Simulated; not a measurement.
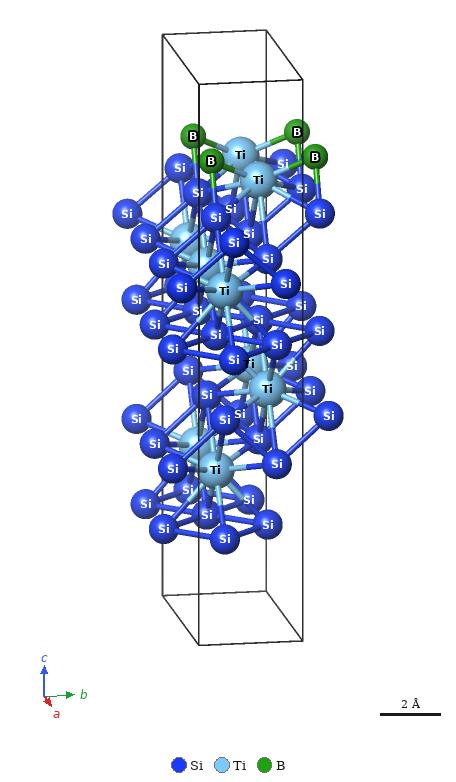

**Figure 1.** The structure as given in the input (ball-and-stick view of the 2 × 1 repeat of the cell, with the vacuum cut short, seen slightly off an axis; bonded neighbours outside the cell are drawn too).

Run report: Ti4Si8B, single-point calculation

System: Ti4Si8B (slab, 13 atoms in the cell).
Method: DFT, PBEsol, plane waves, PAW, no spin polarisation.

The structure derives from a Materials Project entry. Figures and captions count atoms from 1; the log counts them from 0 in places.

### The input
```yaml
crystal:
  lattice:
    - [3.5170496026, 0.0, 0.0]
    - [0.0, 3.5556151827, 0.0]
    - [0.0, 0.0, 30.3828910781]
  atoms:
    - { symbol: Si, position: [0.0, 0.25, 0.2797627118] }
    - { symbol: Si, position: [0.5, 0.75, 0.2800089121] }
    - { symbol: Ti, position: [0.5, 0.25, 0.3446952115] }
    - { symbol: Si, position: [0.0, 0.75, 0.3633653497] }
    - { symbol: Si, position: [0.0, 0.25, 0.4160734519] }
    - { symbol: Ti, position: [0.5, 0.75, 0.4347435901] }
    - { symbol: Si, position: [0.5005220733, 0.2499748951, 0.4991067662] }
    - { symbol: Si, position: [7.08992e-05, 0.7499933508, 0.4997514194] }
    - { symbol: Ti, position: [0.0002918116, 0.2499824092, 0.5642355852] }
    - { symbol: Si, position: [0.4970879914, 0.7499526458, 0.5837821996] }
    - { symbol: Si, position: [0.5188303644, 0.2500014771, 0.6339189801] }
    - { symbol: Ti, position: [0.0175839833, 0.750087473, 0.6602083194] }
    - { symbol: B, position: [0.2654940127, 1.2499889575, 0.6916004761] }
basis:
  ecutwfc: 420
kpoints:
  mp_grid: { grid: [8, 8, 1] }
hamiltonian:
  xc: pbesol
scf:
  occupations: { method: gaussian, width: 0.1 }
  mixing: { preconditioner: local_kerker }
output:
  forces: true
  eigenvalues: true
efield:
  axis: 3
  dipole_correction: true
  ramp_width: 0.04
```

Launch command:
```bash
dft run input.yaml --threads 1 --pin off --max-ram 2560MiB --backend cpu --events-out ev --progress --plain --runs-dir out
```

### Log
```
Engine: dft, x86_64-unknown-linux-gnu
Pseudopotentials: kind: paw
Pseudopotential: Si, paw, valence charge 4, recommended cutoff 420 eV (normal), Si.paw
Pseudopotential: Ti, paw, valence charge 12, recommended cutoff 420 eV (normal), Ti.paw
Pseudopotential: B, paw, valence charge 3, recommended cutoff 420 eV (normal), B.paw
Functional definition: PBEsol
  exchange = pbesol_x
  correlation = pbesol_c
Crystal: 13 atoms, lattice volume = 379.946 Å³
Basis set: ecut = 420 eV, 7413 PW (Γ), exchange–correlation on 48×48×432 points (8 copies of the dense FFT grid, shifted against one another)
Bands: 55, of which v1, the nominal top of the filled ones, is band 42 counted from 1 (41 counted from 0)
Symmetry: 1 space group operations
Space group: P1 (ITA 1), of the structure as read, at distance tolerance 7.2e-5 Å
k-points: 34 of 64 (time reversal used)
Non-local potential: Si, projectors of the file, l = 0: 2, l = 1: 2, l = 2: 2
Non-local potential: Ti, projectors of the file, l = 0: 3, l = 1: 2, l = 2: 3, l = 3: 1
Non-local potential: B, projectors of the file, l = 0: 2, l = 1: 2, l = 2: 1
PAW form: soft (Blöchl's): semilocal exchange-correlation on the pseudo side does not see the compensation charge
PAW frozen core: Si, regenerated for the run's functional, and the local potential with it (the file was generated under x = pbe(κ = 0.804, μ = 0.2195149727645171), c = pbe(β = 0.06672455060314922))
PAW frozen core: Ti, regenerated for the run's functional, and the local potential with it (the file was generated under x = pbe(κ = 0.804, μ = 0.2195149727645171), c = pbe(β = 0.06672455060314922))
PAW frozen core: B, regenerated for the run's functional, and the local potential with it (the file was generated under x = pbe(κ = 0.804, μ = 0.2195149727645171), c = pbe(β = 0.06672455060314922))
PAW one-centre angular grid: Si, 110 points (default); XC on 64 Gauss nodes
PAW one-centre angular grid: Ti, 590 points (default); XC on 64 Gauss nodes
PAW one-centre angular grid: B, 110 points (default); XC on 64 Gauss nodes
Initial density: superposition of atomic densities (neutral atoms: chi_scale 0, normalization atom), corrected by the library's trained network
Initial wavefunctions: pseudopotential atomic-orbital guess
Functional: x = pbesol(κ = 0.804, μ = 0.12345679012345678), c = pbesol(β = 0.046)
SCF iter   1: F=—  HF=-15023.009675 eV  |F-HF|=—  |Δ(HF+E_count)|=         —  Δρ=4.59e-3  dr2=9.22e-1  ethr=1.77e-3  p=-0.018 e·Å  D=-8.68e-3 V/Å  ΔV_dip=0.26 eV  dr2_dipole=8.95e-2  V_vac-E_F(+/−)=5.01/4.74 eV  ⟨swp⟩=9.1  Hψ=10209  notcnv=0  defer=1
efield: sawtooth ramp at fractional position 0.9657 (placed from the atoms, in the widest stretch of the axis that holds none; the zero of the levels goes with the place), width 0.0400; the density the first Hamiltonian is built on has a dipole p = -0.018 e·Å; the dipole correction subtracts the counter field D = -8.68e-3 V/Å, which shifts the + side's vacuum level by +0.26 eV against the − side's; the planar-averaged density in the ramp window peaks in size at 9.2e-6 e/Å³
SCF iter   2: F=—  HF=-15026.689242 eV  |F-HF|=—  |Δ(HF+E_count)|=    3.68e0  Δρ=4.16e-2  dr2=3.36e2  ethr=1.11e-3  p=0.288 e·Å  D=1.37e-1 V/Å  ΔV_dip=-4.17 eV  dr2_dipole=2.37e2  V_vac-E_F(+/−)=2.89/7.04 eV  ⟨swp⟩=3.7  Hψ=2946  notcnv=0  defer=182  κ⁻¹=1.0e0(r=1)
SCF iter   3: F=—  HF=-15023.003254 eV  |F-HF|=—  |Δ(HF+E_count)|=    3.69e0  Δρ=5.49e-3  dr2=1.33e0  ethr=1.11e-3  p=-0.011 e·Å  D=-5.07e-3 V/Å  ΔV_dip=0.15 eV  dr2_dipole=4.08e-1  V_vac-E_F(+/−)=4.96/4.81 eV  ⟨swp⟩=3.4  Hψ=3027  notcnv=0  defer=191  κ⁻¹=1.3e-3(r=2)
SCF iter   4: F=—  HF=-15022.971167 eV  |F-HF|=—  |Δ(HF+E_count)|=   3.21e-2  Δρ=2.34e-3  dr2=1.37e-1  ethr=1.11e-3  p=-0.018 e·Å  D=-8.74e-3 V/Å  ΔV_dip=0.27 eV  dr2_dipole=3.85e-2  V_vac-E_F(+/−)=5.13/4.86 eV  ⟨swp⟩=2.1  Hψ=2322  notcnv=0  defer=195  κ⁻¹=5.3e-5(r=3)
SCF iter   5: F=—  HF=-15022.974913 eV  |F-HF|=—  |Δ(HF+E_count)|=   3.75e-3  Δρ=2.45e-3  dr2=5.75e-1  ethr=1.65e-4  p=-0.027 e·Å  D=-1.28e-2 V/Å  ΔV_dip=0.39 eV  dr2_dipole=3.35e-1  V_vac-E_F(+/−)=5.29/4.89 eV  ⟨swp⟩=2.0  Hψ=2259  notcnv=0  defer=197  κ⁻¹=5.6e-6(r=4)
SCF iter   6: F=—  HF=-15022.969019 eV  |F-HF|=—  |Δ(HF+E_count)|=   5.89e-3  Δρ=1.85e-3  dr2=1.75e-1  ethr=1.65e-4  p=-0.017 e·Å  D=-7.87e-3 V/Å  ΔV_dip=0.24 eV  dr2_dipole=5.38e-2  V_vac-E_F(+/−)=5.39/5.15 eV  ⟨swp⟩=1.3  Hψ=1697  notcnv=0  defer=197  κ⁻¹=2.0e-6(r=5)
SCF iter   7: F=—  HF=-15022.965293 eV  |F-HF|=—  |Δ(HF+E_count)|=   3.73e-3  Δρ=1.04e-3  dr2=5.44e-2  ethr=1.65e-4  p=-0.014 e·Å  D=-6.63e-3 V/Å  ΔV_dip=0.20 eV  dr2_dipole=1.84e-2  V_vac-E_F(+/−)=5.43/5.23 eV  ⟨swp⟩=1.3  Hψ=1756  notcnv=0  defer=197  κ⁻¹=1.4e-6(r=6)
SCF iter   8: F=—  HF=-15022.964606 eV  |F-HF|=—  |Δ(HF+E_count)|=   6.87e-4  Δρ=6.40e-4  dr2=5.98e-2  ethr=6.55e-5  p=-0.017 e·Å  D=-8.13e-3 V/Å  ΔV_dip=0.25 eV  dr2_dipole=3.78e-2  V_vac-E_F(+/−)=5.49/5.24 eV  ⟨swp⟩=1.6  Hψ=1870  notcnv=0  defer=197  κ⁻¹=1.0e-7(r=7)
SCF iter   9: F=—  HF=-15022.964312 eV  |F-HF|=—  |Δ(HF+E_count)|=   2.94e-4  Δρ=4.21e-4  dr2=2.93e-2  ethr=6.55e-5  p=-0.021 e·Å  D=-9.83e-3 V/Å  ΔV_dip=0.30 eV  dr2_dipole=2.02e-2  V_vac-E_F(+/−)=5.51/5.21 eV  ⟨swp⟩=1.2  Hψ=1707  notcnv=0  defer=197  κ⁻¹=6.6e-8(r=8)
SCF iter  10: F=—  HF=-15022.964006 eV  |F-HF|=—  |Δ(HF+E_count)|=   3.05e-4  Δρ=2.58e-4  dr2=9.10e-3  ethr=3.53e-5  p=-0.021 e·Å  D=-9.82e-3 V/Å  ΔV_dip=0.30 eV  dr2_dipole=6.35e-3  V_vac-E_F(+/−)=5.51/5.21 eV  ⟨swp⟩=1.5  Hψ=1811  notcnv=0  defer=196  κ⁻¹=2.3e-9(r=8)
SCF iter  11: F=—  HF=-15022.963944 eV  |F-HF|=—  |Δ(HF+E_count)|=   6.21e-5  Δρ=2.64e-4  dr2=1.60e-3  ethr=1.10e-5  p=-0.020 e·Å  D=-9.64e-3 V/Å  ΔV_dip=0.29 eV  dr2_dipole=1.01e-3  V_vac-E_F(+/−)=5.50/5.21 eV  ⟨swp⟩=2.0  Hψ=1938  notcnv=0  defer=196  κ⁻¹=7.1e-7(r=8)
SCF iter  12: F=—  HF=-15022.963863 eV  |F-HF|=—  |Δ(HF+E_count)|=   8.13e-5  Δρ=6.35e-5  dr2=2.66e-4  ethr=1.93e-6  p=-0.022 e·Å  D=-1.04e-2 V/Å  ΔV_dip=0.32 eV  dr2_dipole=1.77e-4  V_vac-E_F(+/−)=5.52/5.20 eV  ⟨swp⟩=2.1  Hψ=1994  notcnv=0  defer=186  κ⁻¹=2.0e-6(r=8)
SCF iter  13: F=—  HF=-15022.963861 eV  |F-HF|=—  |Δ(HF+E_count)|=   2.56e-6  Δρ=5.56e-5  dr2=5.16e-5  ethr=3.20e-7  p=-0.023 e·Å  D=-1.08e-2 V/Å  ΔV_dip=0.33 eV  dr2_dipole=9.49e-6  V_vac-E_F(+/−)=5.53/5.20 eV  ⟨swp⟩=2.0  Hψ=2150  notcnv=0  defer=186  κ⁻¹=4.1e-6(r=8)
SCF iter  14: F=—  HF=-15022.963995 eV  |F-HF|=—  |Δ(HF+E_count)|=   1.35e-4  Δρ=2.99e-5  dr2=4.94e-5  ethr=6.21e-8  p=-0.022 e·Å  D=-1.07e-2 V/Å  ΔV_dip=0.33 eV  dr2_dipole=2.76e-5  V_vac-E_F(+/−)=5.53/5.20 eV  ⟨swp⟩=1.6  Hψ=2092  notcnv=0  defer=182  κ⁻¹=1.9e-6(r=8)
SCF iter  15: F=—  HF=-15022.963995 eV  |F-HF|=—  |Δ(HF+E_count)|=   5.91e-7  Δρ=7.02e-6  dr2=4.11e-6  ethr=5.95e-8  p=-0.023 e·Å  D=-1.07e-2 V/Å  ΔV_dip=0.33 eV  dr2_dipole=2.85e-6  V_vac-E_F(+/−)=5.53/5.20 eV  ⟨swp⟩=1.3  Hψ=1714  notcnv=0  defer=182  κ⁻¹=2.1e-6(r=8)
SCF iter  16: F=—  HF=-15022.963995 eV  |F-HF|=—  |Δ(HF+E_count)|=   4.14e-7  Δρ=7.88e-6  dr2=6.00e-6  ethr=4.95e-9  p=-0.023 e·Å  D=-1.07e-2 V/Å  ΔV_dip=0.33 eV  dr2_dipole=4.36e-6  V_vac-E_F(+/−)=5.53/5.20 eV  ⟨swp⟩=2.0  Hψ=1969  notcnv=0  defer=182  κ⁻¹=2.3e-6(r=8)
SCF iter  17: F=—  HF=-15022.963995 eV  |F-HF|=—  |Δ(HF+E_count)|=   1.57e-7  Δρ=5.90e-6  dr2=6.86e-6  ethr=4.95e-9  p=-0.023 e·Å  D=-1.08e-2 V/Å  ΔV_dip=0.33 eV  dr2_dipole=4.35e-6  V_vac-E_F(+/−)=5.53/5.20 eV  ⟨swp⟩=1.2  Hψ=1685  notcnv=0  defer=182  κ⁻¹=2.8e-7(r=8)
SCF iter  18: F=—  HF=-15022.963995 eV  |F-HF|=—  |Δ(HF+E_count)|=   1.99e-8  Δρ=5.02e-6  dr2=3.54e-6  ethr=4.95e-9  p=-0.023 e·Å  D=-1.08e-2 V/Å  ΔV_dip=0.33 eV  dr2_dipole=2.15e-6  V_vac-E_F(+/−)=5.53/5.20 eV  ⟨swp⟩=1.0  Hψ=1675  notcnv=0  defer=182  κ⁻¹=9.0e-8(r=8)
SCF iter  19: F=-15022.963995 eV  HF=-15022.963995 eV  |F-HF|=2.24e-8  |Δ(HF+E_count)|=   4.74e-8  Δρ=1.52e-6  dr2=3.63e-8  ethr=1.20e-10  p=-0.023 e·Å  D=-1.08e-2 V/Å  ΔV_dip=0.33 eV  dr2_dipole=1.00e-8  V_vac-E_F(+/−)=5.53/5.20 eV  ⟨swp⟩=17.2  Hψ=10205  notcnv=0
SCF 1 converged in 19 iterations: F = -15022.963995 eV  dr2 = 3.63e-8
  greatest PAW one-centre occupation: 0.999 electrons in one spin orbital (limit 2), on the Ti atom at site 11 (counted from 0), in its partial waves of l = 0
```

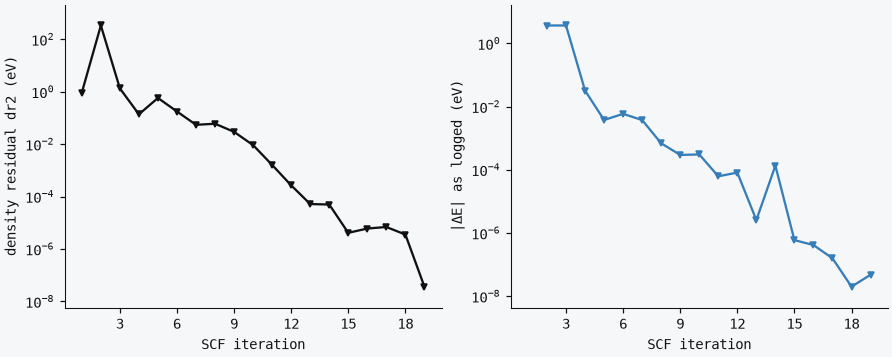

**Figure 2.** Convergence of the self-consistent field: density residual dr2 and size of the energy change against the SCF iteration. The residual falls unevenly and jumps up by a factor of two or more 2 times on the way down.

```
SCF converged after 19 iterations
Stability not checked: this state was not tested for a lower state beside it, because the mixer in use, unlike msr1, does not test its closes by its own steps (another_mixer; see scf.mixing.algorithm and scf.lower_state_search)
Free energy (F): -15022.963995 eV
Harris-Foulkes:  -15022.963995 eV  (|F-HF|=2.24e-8)
Internal energy: -15022.940066 eV  (E = F + TS)
E sigma→0 (E₀):  -15022.952030 eV
Entropy (-TS):   -0.023930 eV (-1.841 meV/atom)
Fermi energy:    3.049661 eV
Dipole field:    D = -0.010672 V/Å  (p = -0.022408 e·Å, saw-weighted, corrected)
Work function:   Φ+ = 5.5261 eV   Φ− = 5.2019 eV
Levels:          The Fermi level and band energies are counted from a zero that moves with the ramp; work functions are not
--- Per-component energies (eV) ---
  E_band       = -1225.573416
  E_kinetic    = 1479.171084
  E_local      = -80428.620896  (includes V_loc(G=0)·N_el)
  E_nonlocal   = 257.487573
  E_hartree    = 39543.267792
  E_xc         = -867.359662
  E_vxc        = -913.389717  (∫ρ·V_xc dr)
  E_paw        = -8158.007522  (= ΣΔE_a)
  E_vpaw       = -706.764926  (= ΣTr[D̂ρ^β])
  E_aug_tail   = 0.000525  (compensation charges beyond the density's cutoff)
  E_efield     = 0.000120  (sawtooth field / dipole correction)
  E_vefield    = 0.010907  (∫n·V_field dr)
  E_ewald      = 33150.296188
  E_core_change = 0.824733  (= ΣΔE_core)
  E_smearing   = -0.023930  (= −TS)
  E_closure    = 0.000000  (closes the sum)
  Σ components = -15022.963995   (vs F -15022.963995, Δ=0.00e0)
--- Forces (eV/Å), atoms counted from 1 ---
  atom   1  Si     0.00005671     0.00000628    -0.42835296
  atom   2  Si    -0.00002633    -0.00001512    -0.20382712
  atom   3  Ti    -0.00254661    -0.00000595     0.94985637
  atom   4  Si     0.00096974     0.00001145    -0.51854507
  atom   5  Si     0.00135497    -0.00001976    -0.03112616
  atom   6  Ti     0.00297143    -0.00027233     0.23803743
  atom   7  Si    -0.00006469     0.00054067    -0.00360366
  atom   8  Si    -0.00045883    -0.00032933    -0.00241574
  atom   9  Ti     0.00010949    -0.00079895     0.00226574
  atom  10  Si     0.00255380     0.00248524    -0.00290158
  atom  11  Si    -0.00507820     0.00052633     0.00217058
  atom  12  Ti     0.00840332    -0.00421348     0.00193975
  atom  13  B     -0.00826348     0.00208507    -0.00350521
  max |Σ_I F_I| component: 1.87e-5 eV/Å
--- Band table (eV; the first three rows and the last of 34) ---
  k-point 0: bands = ["-53.6985", "-53.4127", "-53.3740", "-53.2816", "-30.1870", "-30.0346", "-30.0329", "-29.8747", "-29.8282", "-29.8226", "-29.8160", "-29.8090", "-29.7923", "-29.7047", "-29.7019", "-29.6751", "-9.9450", "-9.2315", "-8.7911", "-7.7943", "-5.9049", "-4.3728", "-2.4346", "-0.8285", "-0.2764", "-0.0393", "0.1181", "0.2890", "0.3362", "0.5919", "0.6464", "0.6821", "0.8338", "0.9333", "1.0031", "1.0115", "1.3815", "1.5448", "1.9724", "2.1839", "3.5692", "3.6706", "3.8560", "3.8955", "3.9573", "4.0684", "4.0703", "4.1967", "4.5488", "4.7723", "5.0399", "5.1994", "5.2454", "5.2677", "5.4122"]
  k-point 1: bands = ["-53.6979", "-53.4121", "-53.3733", "-53.2811", "-30.1860", "-30.0437", "-30.0335", "-29.8738", "-29.8380", "-29.8239", "-29.8189", "-29.8126", "-29.7913", "-29.7040", "-29.7031", "-29.6830", "-9.7608", "-9.0482", "-8.6187", "-7.6295", "-5.7657", "-4.2446", "-2.4217", "-1.7417", "-1.1924", "-0.9681", "-0.6604", "-0.2500", "0.2365", "0.6646", "0.7720", "0.8752", "0.8925", "1.0707", "1.3633", "1.3967", "1.4999", "1.8052", "2.1134", "2.4124", "3.0361", "3.3064", "3.6332", "3.7786", "3.9643", "4.1190", "4.2875", "4.3789", "4.5412", "4.8538", "4.9175", "5.1975", "5.3496", "5.5203", "5.7370"]
  k-point 2: bands = ["-53.6965", "-53.4107", "-53.3718", "-53.2798", "-30.1837", "-30.0697", "-30.0309", "-29.8716", "-29.8614", "-29.8484", "-29.8163", "-29.8097", "-29.7888", "-29.7110", "-29.7020", "-29.6970", "-9.2156", "-8.5085", "-8.1094", "-7.1403", "-5.4451", "-4.1709", "-3.5239", "-2.8372", "-2.6252", "-2.2089", "-1.6597", "-0.3115", "0.3888", "0.5416", "0.6857", "0.8911", "1.0398", "1.0696", "1.4797", "1.4972", "1.7244", "2.2741", "2.4643", "2.6249", "2.7019", "2.8511", "3.4060", "3.4685", "3.8230", "3.9152", "4.1626", "4.3375", "4.5080", "4.9231", "4.9923", "5.1607", "5.6024", "5.6988", "6.0181"]
  k-point 33: bands = ["-53.6905", "-53.4042", "-53.3652", "-53.2736", "-30.2214", "-30.0947", "-30.0428", "-29.9430", "-29.8823", "-29.8714", "-29.8595", "-29.8041", "-29.7980", "-29.7730", "-29.7144", "-29.7018", "-6.2930", "-5.7418", "-5.6020", "-5.4760", "-4.5804", "-4.5391", "-3.5879", "-3.5827", "-3.2960", "-3.2246", "-2.9998", "-2.4755", "-2.3945", "-1.2359", "-0.9226", "-0.7351", "-0.7023", "-0.1932", "-0.1624", "0.1597", "0.3436", "0.6252", "0.8136", "1.5978", "2.4493", "2.4920", "3.4444", "4.5639", "4.7994", "4.8236", "4.8551", "4.9494", "5.0256", "5.0329", "5.1496", "5.3244", "5.3288", "5.5708", "5.8118"]
```

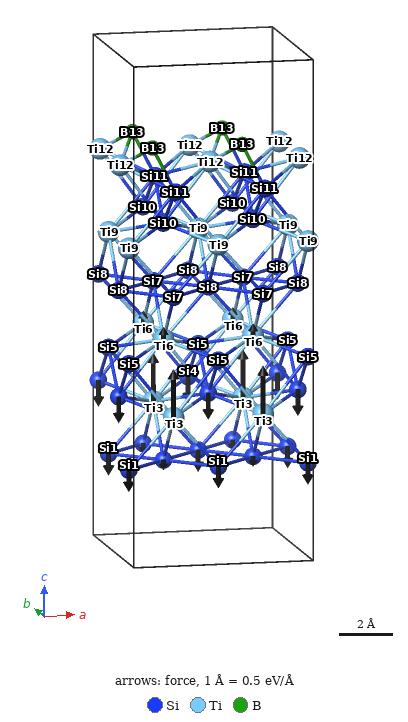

**Figure 3.** Forces on the atoms as black arrows (ball-and-stick view of the 2 × 2 repeat of the cell, with the vacuum cut short, seen slightly off an axis; atoms are numbered from 1 in the order of the input); the smallest are left out. The largest act on Ti3 (0.95 eV/Å); Si4 (0.52 eV/Å); Si1 (0.43 eV/Å). The geometry is not a stationary point of this energy.

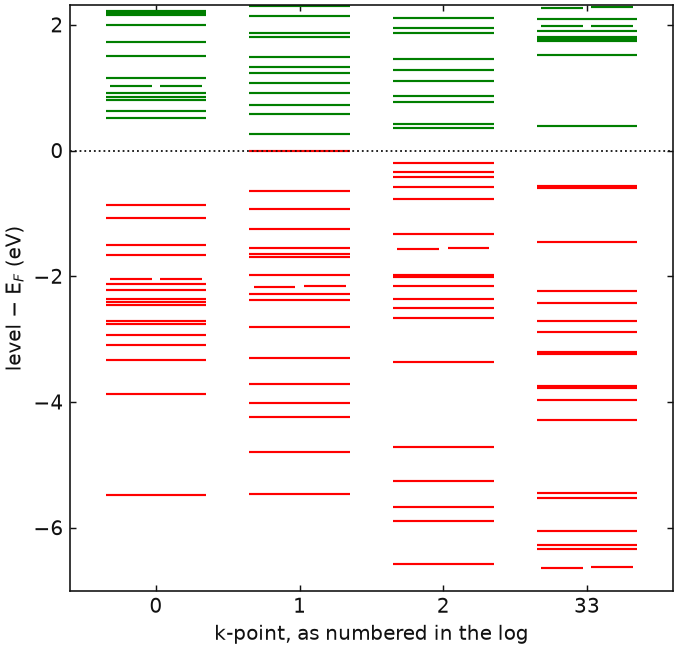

**Figure 4.** Kohn–Sham levels near the Fermi level (dotted) at the few k-points that the log prints; levels within 0.02 eV of each other stand side by side. The system is metallic on the full mesh.

### Key numbers

| quantity | value |
| --- | --- |
| outcome | converged |
| electrons treated | 83 |
| free energy | −15022.9640 eV |
| Fermi energy | 3.050 eV |
| gap on the k-point mesh | none (metallic) |
| largest force (length of the vector) | 0.950 eV/Å |
| hardware | 1 thread of Intel Xeon @ 2.90GHz (Ice Lake), 64 GiB of memory available, shared host |
| wall time | 2 min |
| peak memory | 0.86 GiB |

### Notes

Settings chosen away from the usual ones: scf.mixing.preconditioner set to local_kerker.
